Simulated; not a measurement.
# ZrNBr: crystal structure

ZrNBr in the orthorhombic space group Pmmn, a = 3.626 Å, b = 4.139 Å and c = 9.812 Å. Cell and atoms were relaxed with PBE.

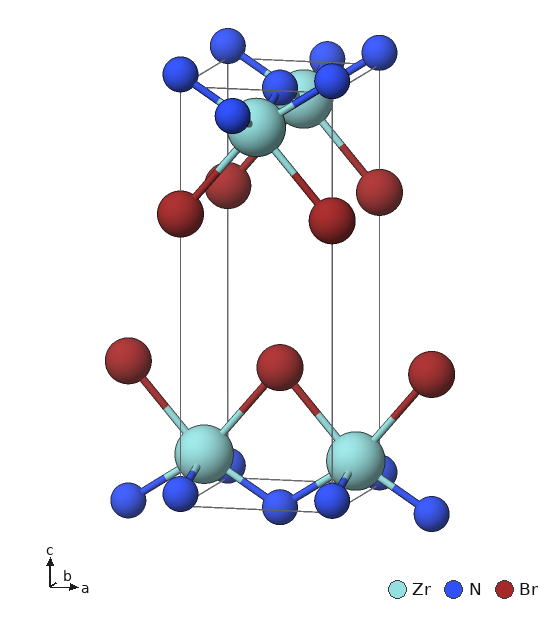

Thin lines mark the conventional cell. Atoms beyond the cell are drawn where they complete the neighbours of those inside.

## Questions

1. How many Br or N atoms surround each Zr, and how far away?
2. And seen from Br: to which atoms is it bound?

## Answers

1. Four N and two Br, four at 2.15 Å and two at 2.78 Å.
2. To two Zr.

The run (cell relaxation, PBE, ZrBrN, 6 atoms, k-mesh 6×6×4, cutoff 420 eV) took 85 s on 4 threads of Arm Neoverse V1, shared host.
